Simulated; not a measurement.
# Energy along a hop: V_Mg in MgB₂C₂

A Mg vacancy in MgB₂C₂ (Pnnm), in a supercell of 60 atoms. A path for a Mg atom between two relaxed sites was found by the nudged elastic band method with five images, the highest of which climbs to the saddle (PBEsol). Points are images; the line only guides the eye.

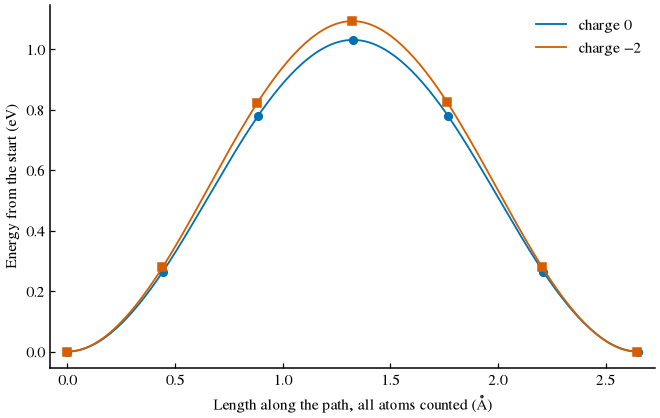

The hop is easiest in charge state 0 and hardest in −2. The barrier in charge state 0 is 1.03 eV, the same both ways to within 0.01 eV. At the highest image the moving Mg atom is 2.06 Å from its nearest neighbour, a C atom, against 2.27 Å at the start. The barrier in charge state −2 is 1.09 eV, the same both ways to within 0.01 eV. With an assumed attempt frequency of 10¹³ per second, that means about 1.0 hops per second at 400 K in charge state 0. No image-charge correction is applied; it largely cancels along a path at fixed charge. Whether MgB₂C₂ takes this structure at room conditions isn't tested here.

Values given without a source come from calculations.

Measured cost of the runs behind these results (nudged elastic band, PBEsol, Mg11B24C24, 59 atoms, k-mesh 1×1×1, cutoff 420 eV), all on 4 threads of Intel Xeon Platinum 8488C (Sapphire Rapids), shared host:

| charge | wall time |
| --- | --- |
| -2 | 48 s |
| 0 | 51 s |
